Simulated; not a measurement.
**Si8N: geometry relaxation (part 1 of 3)**

- system: Si8N (slab, 9 atoms in the cell)
- method: DFT, PBE, plane waves, PAW, PAW set soft_1, spin-polarised

The structure derives from a Materials Project entry. The input holds or restrains some coordinates. Forces given for the steps count only the free coordinates. Figures and captions count atoms from 1; the log counts them from 0 in places.

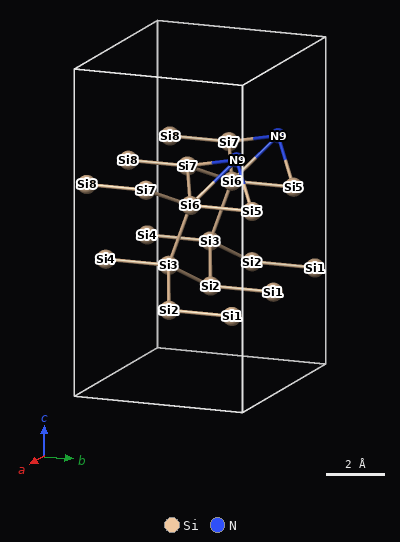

**Figure 1.** The structure as given in the input (ball-and-stick view of the 2 × 1 repeat of the cell, with the vacuum cut short, seen slightly off an axis; atoms are numbered from 1 in the order of the input). An atom can appear more than once, as a periodic image.

**Input file**
```yaml
crystal:
  lattice:
    - [3.8510822285, 0.0, 0.0]
    - [0.0, 6.3646810443, 0.0]
    - [0.0, 0.0, 19.7525435318]
  atoms:
    - { symbol: Si, position: [0.0, 0.9370679282, 0.2025055656] }
    - { symbol: Si, position: [0.0, 0.5629320718, 0.2025055656] }
    - { symbol: Si, position: [0.5, 0.4370679282, 0.2587875163] }
    - { symbol: Si, position: [0.5, 0.0629320718, 0.2587875163] }
    - { symbol: Si, position: [0.5, 0.9333044702, 0.3720589482] }
    - { symbol: Si, position: [0.5, 0.5666955298, 0.3720589482] }
    - { symbol: Si, position: [0.0, 0.4259907587, 0.4177964989] }
    - { symbol: Si, position: [0.0, 0.0740092413, 0.4177964989] }
    - { symbol: "N", position: [0.1666666667, 0.7593240921, 0.4461472781], spin: 3.0 }
kpoints:
  mp_grid: { grid: [7, 4, 1] }
hamiltonian:
  xc: pbe
  pseudopotentials: { kind: paw, paw: { folder: soft_1 } }
scf:
  occupations: { method: gaussian, width: 0.05 }
output:
  forces: true
  eigenvalues: true
magnetization:
  spin_polarized: true
relax:
  adjacent_minimum: "off"
  f_tol: 0.02
  max_steps: 16
  constraints: [{ sites: [0, 1, 2, 3, 4, 5, 6, 7] }, { sites: [8], fix: xy }]
  max_displacement: 0.1
efield:
  axis: 3
  dipole_correction: true
  ramp_width: 0.04
accuracy: low
```

Machine: 2 threads of Intel Xeon (Granite Rapids), 32 GiB of memory available, shared host.

Run as:
```bash
dft run input.yaml --threads 2 --pin off --max-ram 6144MiB --backend cpu --events-out ev --progress --plain --runs-dir out
```

**Output**
```
The last accepted step is kept in [file] (removed where the run ends without a failure and the disk answers)
Engine: dft, x86_64-unknown-linux-gnu
Pseudopotentials: kind: paw
Pseudopotential: Si, paw, valence charge 4, recommended cutoff 420 eV (normal), [file]
Pseudopotential: N, paw, valence charge 5, recommended cutoff 420 eV (normal), [file]
Functional definition: PBE
  parameter kappa = 0.804
  parameter beta = 0.06672455060314922
  exchange = pbe_x(kappa = kappa, mu = beta*pi^2/3)
  correlation = pbe_c(beta = beta)
Crystal: 9 atoms, lattice volume = 484.153 Å³
Basis set: ecut = 420 eV, 9523 PW (Γ), exchange–correlation on 54×90×270 points (8 copies of the dense FFT grid, shifted against one another)
Bands: 29, of which v1, the nominal top of the filled ones, is band 19 counted from 1 (18 counted from 0)
Symmetry: 1 space group operations
k-points: 15 of 28 (time reversal used)
Non-local potential: Si, projectors of the file, l = 0: 2, l = 1: 2, l = 2: 1
Non-local potential: N, projectors of the file, l = 0: 2, l = 1: 2, l = 2: 1
PAW form: soft (Blöchl's): semilocal exchange-correlation on the pseudo side does not see the compensation charge
PAW one-centre angular grid: Si, 110 points (default); XC on 64 Gauss nodes
PAW one-centre angular grid: N, 110 points (default); XC on 64 Gauss nodes
Initial density: superposition of atomic densities (neutral atoms: chi_scale 0, normalization atom)
Starting moments: Σ|m| = 3 μB on 1 of 9 sites
Initial wavefunctions: pseudopotential atomic-orbital guess
Functional: x = pbe(κ = 0.804, μ = 0.2195149727645171), c = pbe(β = 0.06672455060314922)
SCF iter   1: F=—  HF=-5463.623487 eV  |F-HF|=—  |Δ(HF+E_count)|=         —  Δρ=3.25e-2 (↑1.70e-2 ↓3.25e-2)  dr2=9.16e0  dr2_m=1.76e0  M=0.866 μB ∫|m|=1.529 μB  β_m=0.30  ethr=3.10e-3  p=-0.000 e·Å  D=-4.35e-8 V/Å  ΔV_dip=0.00 eV  dr2_dipole=5.64e-1  V_vac-E_F(+/−)=6.52/6.52 eV  ⟨swp⟩=12.1  Hψ=6763  notcnv=0  defer=4
efield: sawtooth ramp at fractional position 0.8043 (placed from the atoms, in the widest stretch of the axis that holds none; the zero of the levels goes with the place), width 0.0400; the density the first Hamiltonian is built on has a dipole p = -0.000 e·Å; the dipole correction subtracts the counter field D = -4.35e-8 V/Å, which shifts the + side's vacuum level by +0.00 eV against the − side's; the planar-averaged density in the ramp window peaks in size at 3.5e-7 e/Å³
preconditioner: auto → LDOS  [metal: Δε(μ)=0.059 eV  Ē_g=7.861 eV  σ=0.050 eV  W_gap=0.49  n_scr=38 (ndim 8)  ℏωp=10.1 eV  f_vac=0.547  D(μ)=1.51/eV (n_scr^D=4)]
spin=Collinear: LDOS preconditioning applied to the charge; magnetization (m = ρ↑ − ρ↓) channel mixes plain (no charge-response kernel on spin).
SCF iter   2: F=—  HF=-5463.523035 eV  |F-HF|=—  |Δ(HF+E_count)|=   1.00e-1  Δρ=2.52e-2 (↑1.19e-2 ↓2.52e-2)  dr2=5.93e0  dr2_m=1.06e0  M=0.802 μB ∫|m|=1.359 μB  β_m=0.30  ethr=3.10e-3  p=0.010 e·Å  D=3.59e-3 V/Å  ΔV_dip=-0.07 eV  dr2_dipole=7.81e-1  V_vac-E_F(+/−)=6.02/6.09 eV  ⟨swp⟩=3.0  Hψ=1620  notcnv=0  defer=129  κ⁻¹=1.0e0(r=1)
preconditioner: auto → Resta (q_TF=auto, 1.777 Å⁻¹)  ε∞=2.7  [insulator: Δε(μ)=0.137 eV  Ē_g=7.757 eV  σ=0.050 eV  W_gap=0.73  n_scr=38 (ndim 8)  ℏωp=10.1 eV  f_vac=0.551  D(μ)=1.73/eV (n_scr^D=4)  ε∞_Penn≈2.7  vacuum switching on, ρ_ref=4.4e-3 e/Å³]
spin=Collinear: Resta preconditioning applied to the charge; magnetization (m = ρ↑ − ρ↓) channel mixes plain (no charge-response kernel on spin).
SCF iter   3: F=—  HF=-5464.396433 eV  |F-HF|=—  |Δ(HF+E_count)|=   8.73e-1  Δρ=2.04e-2 (↑2.04e-2 ↓7.86e-3)  dr2=2.05e1  dr2_m=3.69e-1  M=1.240 μB ∫|m|=1.631 μB  β_m=0.30  ethr=3.10e-3  p=-0.255 e·Å  D=-9.51e-2 V/Å  ΔV_dip=1.88 eV  dr2_dipole=7.49e0  V_vac-E_F(+/−)=6.08/4.20 eV  ⟨swp⟩=4.0  Hψ=2515  notcnv=0  defer=136  κ⁻¹=1.6e-2(r=2)
SCF iter   4: F=—  HF=-5463.282219 eV  |F-HF|=—  |Δ(HF+E_count)|=    1.11e0  Δρ=1.16e-2 (↑1.16e-2 ↓7.46e-3)  dr2=2.38e-1  dr2_m=3.68e-1  M=0.953 μB ∫|m|=1.318 μB  β_m=0.30  ethr=3.10e-3  p=-0.040 e·Å  D=-1.50e-2 V/Å  ΔV_dip=0.30 eV  dr2_dipole=1.99e-2  V_vac-E_F(+/−)=5.37/5.08 eV  ⟨swp⟩=3.0  Hψ=1417  notcnv=0  defer=140  κ⁻¹=1.5e-3(r=3)
SCF iter   5: F=—  HF=-5463.405554 eV  |F-HF|=—  |Δ(HF+E_count)|=   1.23e-1  Δρ=8.93e-3 (↑7.70e-3 ↓8.93e-3)  dr2=1.45e-1  dr2_m=2.83e-1  M=0.872 μB ∫|m|=1.200 μB  β_m=0.30  ethr=6.43e-4  p=-0.035 e·Å  D=-1.32e-2 V/Å  ΔV_dip=0.26 eV  dr2_dipole=1.72e-2  V_vac-E_F(+/−)=5.36/5.09 eV  ⟨swp⟩=2.6  Hψ=1159  notcnv=0  defer=138  κ⁻¹=3.5e-4(r=4)
SCF iter   6: F=—  HF=-5463.498390 eV  |F-HF|=—  |Δ(HF+E_count)|=   9.28e-2  Δρ=6.65e-3 (↑6.29e-3 ↓6.65e-3)  dr2=1.86e-2  dr2_m=1.84e-1  M=0.848 μB ∫|m|=1.131 μB  β_m=0.30  ethr=3.93e-4  p=-0.045 e·Å  D=-1.69e-2 V/Å  ΔV_dip=0.33 eV  dr2_dipole=3.92e-3  V_vac-E_F(+/−)=5.28/4.95 eV  ⟨swp⟩=2.2  Hψ=1090  notcnv=0  defer=138  κ⁻¹=5.4e-5(r=5)
SCF iter   7: F=—  HF=-5463.556626 eV  |F-HF|=—  |Δ(HF+E_count)|=   5.82e-2  Δρ=5.45e-3 (↑5.33e-3 ↓5.45e-3)  dr2=4.39e-3  dr2_m=1.28e-1  M=0.821 μB ∫|m|=1.065 μB  β_m=0.30  ethr=5.03e-5  p=-0.052 e·Å  D=-1.96e-2 V/Å  ΔV_dip=0.39 eV  dr2_dipole=3.62e-4  V_vac-E_F(+/−)=5.27/4.89 eV  ⟨swp⟩=2.2  Hψ=1230  notcnv=0  defer=138  κ⁻¹=1.3e-5(r=6)
SCF iter   8: F=—  HF=-5463.596060 eV  |F-HF|=—  |Δ(HF+E_count)|=   3.94e-2  Δρ=4.69e-3 (↑4.36e-3 ↓4.69e-3)  dr2=4.76e-3  dr2_m=9.05e-2  M=0.795 μB ∫|m|=1.008 μB  β_m=0.30  ethr=1.19e-5  p=-0.055 e·Å  D=-2.07e-2 V/Å  ΔV_dip=0.41 eV  dr2_dipole=1.21e-3  V_vac-E_F(+/−)=5.28/4.87 eV  ⟨swp⟩=2.0  Hψ=1447  notcnv=0  defer=138  κ⁻¹=2.0e-6(r=7)
SCF iter   9: F=—  HF=-5463.623081 eV  |F-HF|=—  |Δ(HF+E_count)|=   2.70e-2  Δρ=3.82e-3 (↑3.82e-3 ↓3.70e-3)  dr2=3.85e-4  dr2_m=6.25e-2  M=0.788 μB ∫|m|=0.966 μB  β_m=1.20  ethr=1.19e-5  p=-0.061 e·Å  D=-2.27e-2 V/Å  ΔV_dip=0.45 eV  dr2_dipole=4.52e-5  V_vac-E_F(+/−)=5.29/4.84 eV  ⟨swp⟩=2.1  Hψ=1395  notcnv=0  defer=134
Mixer restart at iter 9: flushing history
spin-set hold released at iteration 9 (site moments contracting): the magnetisation degrees of freedom join the quasi-Newton model from the next iteration; the mixer history was flushed
SCF iter  10: F=—  HF=-5463.669060 eV  |F-HF|=—  |Δ(HF+E_count)|=   4.60e-2  Δρ=1.81e-3 (↑1.17e-3 ↓1.81e-3)  dr2=1.74e-2  dr2_m=9.34e-3  M=0.729 μB ∫|m|=0.825 μB  β_m=1.20  ethr=1.04e-6  p=-0.059 e·Å  D=-2.21e-2 V/Å  ΔV_dip=0.44 eV  dr2_dipole=5.22e-3  V_vac-E_F(+/−)=5.28/4.85 eV  ⟨swp⟩=4.5  Hψ=2528  notcnv=0  defer=130  κ⁻¹=1.0e0(r=1)
density mixer auto → broyden: no gap read (density of states about μ 0.84 of a free-electron gas's, 38 screened modes)
SCF iter  11: F=—  HF=-5463.680590 eV  |F-HF|=—  |Δ(HF+E_count)|=   1.15e-2  Δρ=1.84e-3 (↑1.84e-3 ↓5.46e-4)  dr2=5.79e-2  dr2_m=5.26e-3  M=0.676 μB ∫|m|=0.743 μB  β_m=1.20  ethr=1.04e-6  p=-0.074 e·Å  D=-2.78e-2 V/Å  ΔV_dip=0.55 eV  dr2_dipole=1.99e-2  V_vac-E_F(+/−)=5.33/4.78 eV  ⟨swp⟩=3.5  Hψ=2088  notcnv=0  defer=130  κ⁻¹=1.3e-1(r=2)
SCF iter  12: F=—  HF=-5463.686299 eV  |F-HF|=—  |Δ(HF+E_count)|=   5.71e-3  Δρ=9.13e-4 (↑9.13e-4 ↓3.22e-4)  dr2=4.22e-3  dr2_m=1.36e-3  M=0.645 μB ∫|m|=0.687 μB  β_m=1.20  ethr=1.04e-6  p=-0.066 e·Å  D=-2.45e-2 V/Å  ΔV_dip=0.48 eV  dr2_dipole=5.75e-4  V_vac-E_F(+/−)=5.30/4.82 eV  ⟨swp⟩=3.3  Hψ=1999  notcnv=0  defer=132  κ⁻¹=6.8e-3(r=3)
SCF iter  13: F=—  HF=-5463.694312 eV  |F-HF|=—  |Δ(HF+E_count)|=   8.01e-3  Δρ=4.99e-4 (↑4.99e-4 ↓2.96e-4)  dr2=9.41e-4  dr2_m=5.20e-4  M=0.606 μB ∫|m|=0.635 μB  β_m=1.20  ethr=1.04e-6  p=-0.066 e·Å  D=-2.45e-2 V/Å  ΔV_dip=0.48 eV  dr2_dipole=5.62e-5  V_vac-E_F(+/−)=5.31/4.82 eV  ⟨swp⟩=2.7  Hψ=1605  notcnv=0  defer=131  κ⁻¹=1.9e-3(r=4)
SCF iter  14: F=—  HF=-5463.703810 eV  |F-HF|=—  |Δ(HF+E_count)|=   9.50e-3  Δρ=1.52e-4 (↑1.19e-4 ↓1.52e-4)  dr2=5.37e-4  dr2_m=3.04e-5  M=0.545 μB ∫|m|=0.561 μB  β_m=1.20  ethr=1.04e-6  p=-0.066 e·Å  D=-2.45e-2 V/Å  ΔV_dip=0.48 eV  dr2_dipole=1.21e-4  V_vac-E_F(+/−)=5.31/4.83 eV  ⟨swp⟩=3.3  Hψ=1888  notcnv=0  defer=131  κ⁻¹=3.9e-4(r=5)
SCF iter  15: F=—  HF=-5463.707006 eV  |F-HF|=—  |Δ(HF+E_count)|=   3.20e-3  Δρ=1.16e-4 (↑1.16e-4 ↓7.85e-5)  dr2=1.55e-4  dr2_m=2.75e-5  M=0.514 μB ∫|m|=0.528 μB  β_m=1.20  ethr=1.04e-6  p=-0.067 e·Å  D=-2.51e-2 V/Å  ΔV_dip=0.50 eV  dr2_dipole=2.73e-5  V_vac-E_F(+/−)=5.32/4.82 eV  ⟨swp⟩=2.0  Hψ=1335  notcnv=0  defer=130  κ⁻¹=1.4e-4(r=6)
SCF iter  16: F=—  HF=-5463.708049 eV  |F-HF|=—  |Δ(HF+E_count)|=   1.04e-3  Δρ=5.26e-5 (↑4.88e-5 ↓5.26e-5)  dr2=3.15e-5  dr2_m=6.81e-6  M=0.486 μB ∫|m|=0.498 μB  β_m=1.20  ethr=4.18e-7  p=-0.067 e·Å  D=-2.52e-2 V/Å  ΔV_dip=0.50 eV  dr2_dipole=1.20e-6  V_vac-E_F(+/−)=5.32/4.82 eV  ⟨swp⟩=2.0  Hψ=1310  notcnv=0  defer=130  κ⁻¹=2.7e-5(r=7)
SCF iter  17: F=—  HF=-5463.708270 eV  |F-HF|=—  |Δ(HF+E_count)|=   2.21e-4  Δρ=5.19e-5 (↑5.19e-5 ↓4.01e-5)  dr2=2.14e-5  dr2_m=6.77e-6  M=0.468 μB ∫|m|=0.479 μB  β_m=1.20  ethr=8.50e-8  p=-0.067 e·Å  D=-2.52e-2 V/Å  ΔV_dip=0.50 eV  dr2_dipole=1.59e-6  V_vac-E_F(+/−)=5.32/4.82 eV  ⟨swp⟩=2.5  Hψ=1335  notcnv=0  defer=134  κ⁻¹=6.0e-6(r=8)
SCF iter  18: F=—  HF=-5463.708405 eV  |F-HF|=—  |Δ(HF+E_count)|=   1.34e-4  Δρ=2.07e-5 (↑1.61e-5 ↓2.07e-5)  dr2=5.42e-6  dr2_m=6.87e-7  M=0.439 μB ∫|m|=0.448 μB  β_m=1.20  ethr=2.70e-8  p=-0.068 e·Å  D=-2.54e-2 V/Å  ΔV_dip=0.50 eV  dr2_dipole=1.42e-7  V_vac-E_F(+/−)=5.32/4.82 eV  ⟨swp⟩=16.3  Hψ=7096  notcnv=0  κ⁻¹=3.8e-6(r=8)
SCF iter  19: F=—  HF=-5463.708411 eV  |F-HF|=—  |Δ(HF+E_count)|=   5.60e-6  Δρ=8.68e-6 (↑6.74e-6 ↓8.68e-6)  dr2=8.36e-7  dr2_m=6.65e-8  M=0.426 μB ∫|m|=0.435 μB  β_m=1.20  ethr=1.46e-8  p=-0.068 e·Å  D=-2.54e-2 V/Å  ΔV_dip=0.50 eV  dr2_dipole=5.11e-10  V_vac-E_F(+/−)=5.32/4.82 eV  ⟨swp⟩=8.3  Hψ=4258  notcnv=0  κ⁻¹=1.3e-5(r=8)
SCF iter  20: F=—  HF=-5463.708411 eV  |F-HF|=—  |Δ(HF+E_count)|=   2.47e-8  Δρ=4.58e-6 (↑4.58e-6 ↓3.89e-6)  dr2=3.01e-7  dr2_m=2.22e-8  M=0.424 μB ∫|m|=0.433 μB  β_m=1.20  ethr=2.26e-9  p=-0.068 e·Å  D=-2.54e-2 V/Å  ΔV_dip=0.50 eV  dr2_dipole=1.11e-8  V_vac-E_F(+/−)=5.32/4.82 eV  ⟨swp⟩=3.8  Hψ=2372  notcnv=0  κ⁻¹=2.3e-5(r=8)
SCF iter  21: F=—  HF=-5463.708411 eV  |F-HF|=—  |Δ(HF+E_count)|=   6.39e-7  Δρ=1.94e-6 (↑1.62e-6 ↓1.94e-6)  dr2=4.51e-8  dr2_m=6.77e-9  M=0.423 μB ∫|m|=0.431 μB  β_m=1.20  ethr=8.14e-10  p=-0.068 e·Å  D=-2.54e-2 V/Å  ΔV_dip=0.50 eV  dr2_dipole=2.34e-9  V_vac-E_F(+/−)=5.32/4.82 eV  ⟨swp⟩=5.7  Hψ=3203  notcnv=0  κ⁻¹=5.0e-6(r=8)
SCF iter  22: F=-5463.708411 eV  HF=-5463.708411 eV  |F-HF|=2.69e-9  |Δ(HF+E_count)|=   9.19e-8  Δρ=1.01e-6 (↑1.01e-6 ↓9.22e-7)  dr2=1.12e-8  dr2_m=2.13e-9  M=0.423 μB ∫|m|=0.432 μB  ethr=1.22e-10  p=-0.068 e·Å  D=-2.54e-2 V/Å  ΔV_dip=0.50 eV  dr2_dipole=9.06e-10  V_vac-E_F(+/−)=5.32/4.82 eV  ⟨swp⟩=3.2  Hψ=1999  notcnv=0
SCF 1 converged in 22 iterations: F = -5463.708411 eV  dr2 = 1.12e-8
  greatest PAW one-centre occupation: 0.833 electrons in one spin orbital (limit 2), on the N atom at site 8 (counted from 0), in its partial waves of l = 0
relax step   1: F+E_penalty+E_count = -5463.70841126 eV  Δ(F+E_penalty+E_count) = +0.000e0 eV  max|allowed force component| = 1.541e0 eV/Å  Δτ_max = 0.0000 Å  (22 SCF iters, dr2 threshold 1.00e-5 eV, accepted)
Initial density: handed on by an earlier stage of this run
Starting moments: Σ|m| = 3 μB on 1 of 9 sites; this step starts from the density that it was given
Initial wavefunctions: those handed on with the density
iter 1 solved again at ethr=7.26e-5 eV; its pass at ethr=3.10e-3 eV (dr2=2.69e-2 eV) is discarded
```

The run behind this (9 atoms in its input) took 2.1 min on 2 threads of Intel Xeon 6975P-C (Granite Rapids). The machine was shared, and the program was a development build.
